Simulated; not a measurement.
# PtTe₂: zone-centre modes as displacements

Moncheite (PtTe₂, space group P3̄m1, No. 164). Drawn are two of the zone-centre modes. The arrows give direction and relative size of each atom's displacement. Modes computed with PBEsol by linear response (a plane-wave cutoff of 420 eV and 15 × 15 × 10 k-points), at the computed lattice constants.

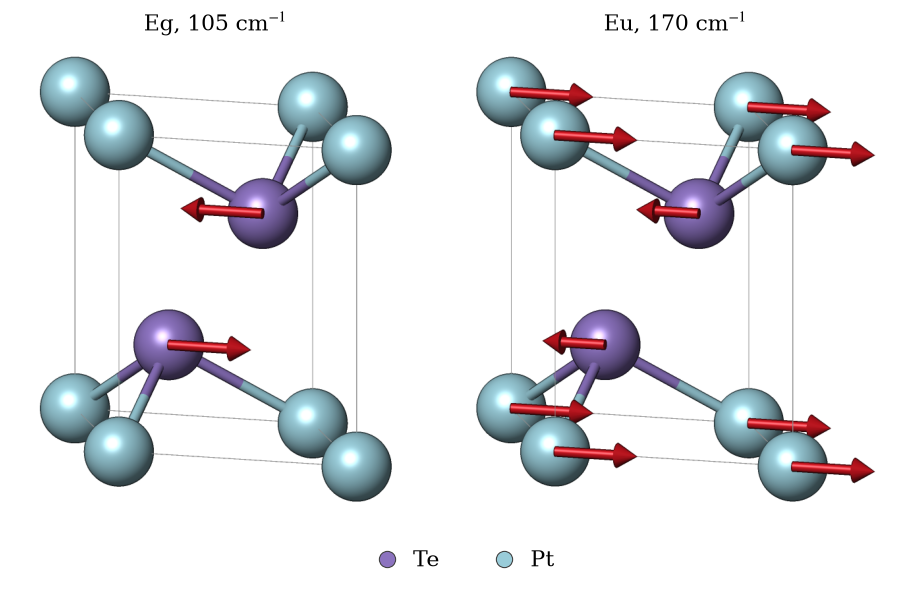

- The Eg mode at 105 cm⁻¹ is twofold, so the motion can also point elsewhere; in it the Pt atom stays at rest and the Te atoms move.
- The Eu mode at 170 cm⁻¹ is twofold, so the motion can also point elsewhere; in it Pt has 57 % of the kinetic energy.

Cost of the run (DFPT phonons, PBEsol, Te2Pt, 3 atoms, k-mesh 15×15×10, cutoff 420 eV): 2.1 min of wall time on 4 threads of Intel Xeon Platinum 8488C (Sapphire Rapids), shared host.
